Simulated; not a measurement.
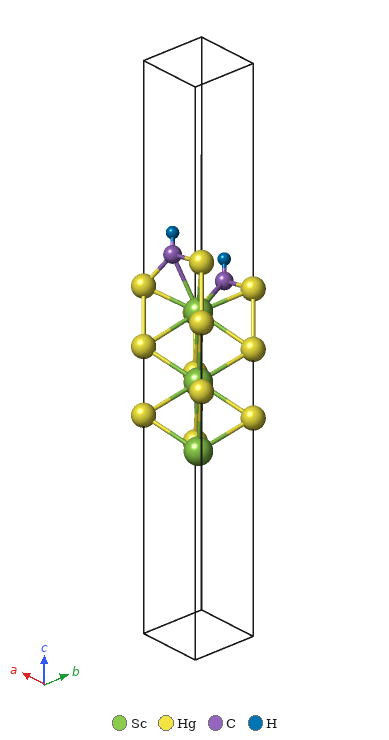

An orthographic ball-and-stick view of the structure, from a general direction. The edges of the simulation cell are marked. Cell: a = 3.467 Å, b = 3.467 Å, c = 28.768 Å, α = 90.00°, β = 90.00°, γ = 90.00°.

The solid is Sc$_{3}$Hg$_{3}$HC. The cell holds 8 atoms (3 Sc, 3 Hg, 1 H, 1 C), Z = 1. Counting contacts within bonding distance, the coordination numbers are Sc 4 to 10 (mean 7.3), Hg 7 to 9 (mean 8.0), H 1 and C 5.

It derives from a structure as deposited in the Crystallography Open Database, from which a slab was cut and an adsorbate added. The atoms were relaxed in a fixed cell with DFT PBEsol, scalar-relativistic, plane waves, PAW, but for three held in place.

Run time: the PBEsol relaxation behind this (8 atoms in its input) took 5.6 min of wall time on one thread (processor not recorded). The program was a development build.
